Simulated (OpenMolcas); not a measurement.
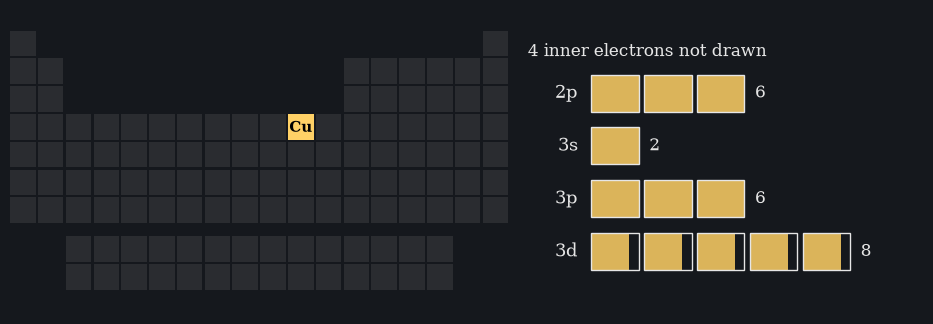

Figure 1. Left, the place of copper in the periodic table; right, the outer shells of the leading configuration of the lowest level: a box for each of the 2l + 1 orbitals, shaded by the share of the shell that is filled, with the electron count at the right.

Multiconfigurational calculation for Cu³⁺

System: Cu³⁺, among 6 point charges of −1 e at 1.73 Å, octahedron (Oh), whose field is part of the energies.
Method: state-averaged SS-CASPT2, IPEA shift 0.25, imaginary shift 0.1 hartree, closed shells 3s 3p correlated, active space 8 electrons in the shell 3d, basis ANO-RCC-VDZP, DKH2 scalar Hamiltonian, spin-orbit coupling by RASSI with atomic mean-field integrals (OpenMolcas).

**Input**
```
&GATEWAY
Coord
1

Cu 0.0 0.0 0.0
Basis=ANO-RCC-VDZP
Group=XYZ
NoMove
AngMom=0.0 0.0 0.0
AMFI
XField
3 Angstrom 0
1.730000 0.000000 0.000000 -1.000000
0.000000 1.730000 0.000000 -1.000000
0.000000 0.000000 1.730000 -1.000000
&SEWARD
&RASSCF
FileOrb=start.orb
Symmetry=1
Spin=3
nActEl=8 0 0
Inactive=3 6
Ras2=5 0
CIRoot=10 10 1
SDav=10
CIMx=300
Iter=120 100
PrWF=0.3
OrbListing=Nothing
MaxOrb=0
>>> COPY $Project.JobIph JOB001
&RASSCF
FileOrb=start.orb
Symmetry=1
Spin=1
nActEl=8 0 0
Inactive=3 6
Ras2=5 0
CIRoot=15 15 1
SDav=15
CIMx=300
Iter=120 100
PrWF=0.3
OrbListing=Nothing
MaxOrb=0
>>> COPY $Project.JobIph JOB002
&RASSI
NrOfJobIphs=2 10 15
1 2 3 4 5 6 7 8 9 10
1 2 3 4 5 6 7 8 9 10 11 12 13 14 15
IphNames
JOB001
JOB002
EJob
SpinOrbit
DIPRint=1.0
SOCoupling=1000.0
Subsets=2
Property=9
'ANGMOM' 1 'ANGMOM' 2 'ANGMOM' 3 'MLTPL  1' 1 'MLTPL  1' 2 'MLTPL  1' 3
'AMFI' 1 'AMFI' 2 'AMFI' 3
SOProperty=3
'ANGMOM' 1 'ANGMOM' 2 'ANGMOM' 3
>>> COPY JOB001 $Project.JobIph
&CASPT2
Multistate=10 1 2 3 4 5 6 7 8 9 10
NoMult
Frozen=2 3
IPEA=0.25
Imaginary=0.1
MaxIter=60
WThr=0.0 0.3 0.05
PrWF=0.5
NoMix
>>> COPY JOB002 $Project.JobIph
&CASPT2
Multistate=15 1 2 3 4 5 6 7 8 9 10 11 12 13 14 15
NoMult
Frozen=2 3
IPEA=0.25
Imaginary=0.1
MaxIter=60
WThr=0.0 0.3 0.05
PrWF=0.5
NoMix
```

The file start.orb holds starting orbitals from an earlier step. A driver script formed the levels outside the program, from RASSI's spin-orbit matrix and the CASPT2 energies (for multi-state variants, the effective Hamiltonian), averaged over the components of each term or state. The log and the time are those of the CASPT2 step.

Run as:
```bash
OMP_NUM_THREADS=1 MOLCAS_MEM=1689 MOLCAS_PROJECT=a pymolcas a.inp > a.log  # once for each step of the input, in one work folder
```

**The program's output (extracts)**
```
--- CASPT2 ---
Orbital specifications:
      -----------------------

      Symmetry species                           1   2
                                                ag  au
      Frozen orbitals                            2   3
      Inactive orbitals                          1   3
      Active orbitals                            5   0
      Secondary orbitals                         7  13
      Deleted orbitals                           0   0
      Number of basis functions                 15  19
Type of calculation                        SS-CASPT2
      Fock operator                              state-specific
      IPEA shift                                 0.25
      Real shift                                 0.00
      Imaginary shift                            0.10
      The input orbitals will be transformed to quasi-canonical
Reference energy:       -1656.4367834297
      E2 (Non-variational):      -0.4173721536
      Shift correction:          -0.0000780054
      E2 (Variational):          -0.4174501590
      Total energy:           -1656.8542335886
      Residual norm:              0.0000008322
      Reference weight:           0.95010
      Contributions to the CASPT2 correlation energy
      Active & Virtual Only:         -0.2026074619
      One Inactive Excited:          -0.1656320419
      Two Inactive Excited:          -0.0491326497
Reference energy:       -1656.4246341596
      E2 (Non-variational):      -0.4177007405
      Shift correction:          -0.0000787691
      E2 (Variational):          -0.4177795096
      Total energy:           -1656.8424136692
      Residual norm:              0.0000000695
      Reference weight:           0.94987
      Contributions to the CASPT2 correlation energy
      Active & Virtual Only:         -0.2026090616
      One Inactive Excited:          -0.1658889683
      Two Inactive Excited:          -0.0492027105
::    CASPT2 Root  1     Total energy:  -1656.85423359
::    CASPT2 Root  2     Total energy:  -1656.84241367
::    CASPT2 Root  3     Total energy:  -1656.84307088
::    CASPT2 Root  4     Total energy:  -1656.84117004
::    CASPT2 Root  5     Total energy:  -1656.83114518
::    CASPT2 Root  6     Total energy:  -1656.83136692
::    CASPT2 Root  7     Total energy:  -1656.83159843
::    CASPT2 Root  8     Total energy:  -1656.75163883
::    CASPT2 Root  9     Total energy:  -1656.75161962
::    CASPT2 Root 10     Total energy:  -1656.75168953
--- CASPT2 ---
Orbital specifications:
      -----------------------

      Symmetry species                           1   2
                                                ag  au
      Frozen orbitals                            2   3
      Inactive orbitals                          1   3
      Active orbitals                            5   0
      Secondary orbitals                         7  13
      Deleted orbitals                           0   0
      Number of basis functions                 15  19
Type of calculation                        SS-CASPT2
      Fock operator                              state-specific
      IPEA shift                                 0.25
      Real shift                                 0.00
      Imaginary shift                            0.10
      The input orbitals will be transformed to quasi-canonical
Reference energy:       -1656.3454712456
      E2 (Non-variational):      -0.4328748551
      Shift correction:          -0.0000837112
      E2 (Variational):          -0.4329585663
      Total energy:           -1656.7784298119
      Residual norm:              0.0000000333
      Reference weight:           0.94734
      Contributions to the CASPT2 correlation energy
      Active & Virtual Only:         -0.2083656157
      One Inactive Excited:          -0.1676244538
      Two Inactive Excited:          -0.0568847856
Reference energy:       -1656.3454712456
      E2 (Non-variational):      -0.4328877590
      Shift correction:          -0.0000837165
      E2 (Variational):          -0.4329714755
      Total energy:           -1656.7784427211
      Residual norm:              0.0000000336
      Reference weight:           0.94733
      Contributions to the CASPT2 correlation energy
      Active & Virtual Only:         -0.2083749070
      One Inactive Excited:          -0.1676280752
      Two Inactive Excited:          -0.0568847767
::    CASPT2 Root  1     Total energy:  -1656.77842981
::    CASPT2 Root  2     Total energy:  -1656.77844272
::    CASPT2 Root  3     Total energy:  -1656.76988339
::    CASPT2 Root  4     Total energy:  -1656.76987632
::    CASPT2 Root  5     Total energy:  -1656.76986797
::    CASPT2 Root  6     Total energy:  -1656.72664808
::    CASPT2 Root  7     Total energy:  -1656.71934134
::    CASPT2 Root  8     Total energy:  -1656.71938566
::    CASPT2 Root  9     Total energy:  -1656.71936273
::    CASPT2 Root 10     Total energy:  -1656.71744752
::    CASPT2 Root 11     Total energy:  -1656.71743571
::    CASPT2 Root 12     Total energy:  -1656.71497666
::    CASPT2 Root 13     Total energy:  -1656.71500235
::    CASPT2 Root 14     Total energy:  -1656.71500506
::    CASPT2 Root 15     Total energy:  -1656.56333187
```

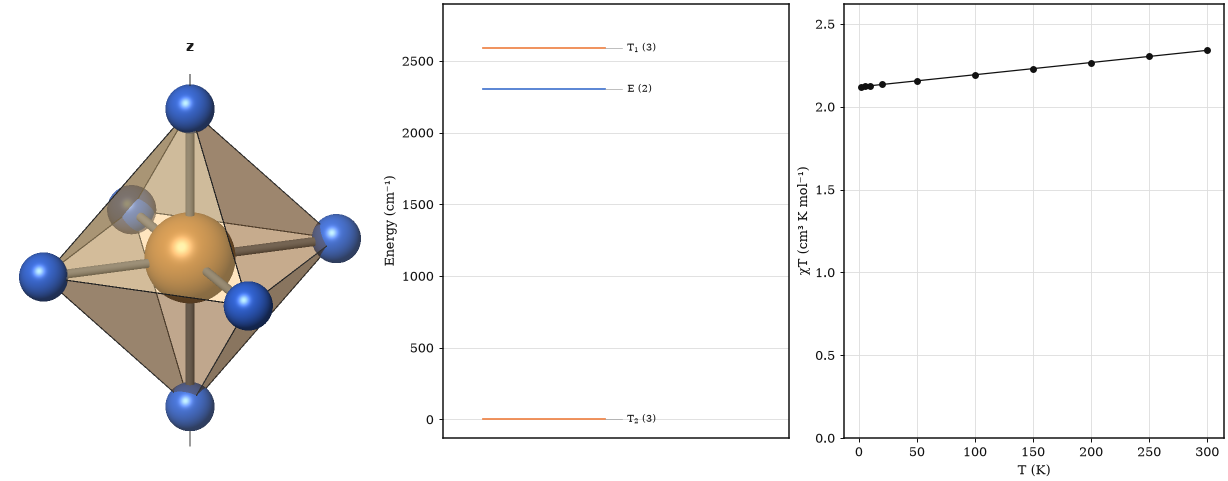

Figure 2. Cu³⁺ (3d⁸) among 6 point charges of −1 e at 1.73 Å, arranged as: octahedron (Oh), with its levels and susceptibility. Labels give the representation in O, Td, D4 or D3 as the site allows (double group for half-integer spin) where it could be assigned and, in brackets, the degeneracy; spin-free states, where drawn, share the zero of the spin-orbit levels. Powder susceptibility by Van Vleck's formula. The ground level is T₂, 3-fold degenerate, 100 % from states of spin multiplicity 3. The next level lies at 2,300 cm⁻¹ (E). χT is 2.12 cm³ K mol⁻¹ at 2 K and 2.34 at 300 K, an effective moment of 4.33 μB.

**Summary**

- outcome: converged; degenerate states are split by up to 417 cm⁻¹
- energy of the lowest spin-free term: −1656.85423 hartree
- energy of the lowest spin-orbit level: −1656.85687 hartree
- CASPT2 correlation energy: −0.4175 hartree
- largest spread among components of a term: 417.2 cm⁻¹
- lowest reference weight: 0.943
- hardware: 1 thread of Arm Neoverse V2, 24 GiB of memory available, shared host
- wall time: 1.5 s
- peak memory: 0.35 GiB

**Notes**

The components of ³T2, which symmetry makes degenerate, are split by 417 cm⁻¹ in CASPT2, and those of 1 more by over 50 cm⁻¹. This is an artefact; the levels of such states rest on averages and are uncertain by about as much. Caveats: point charges lack covalency, field too small at true ligand charges.
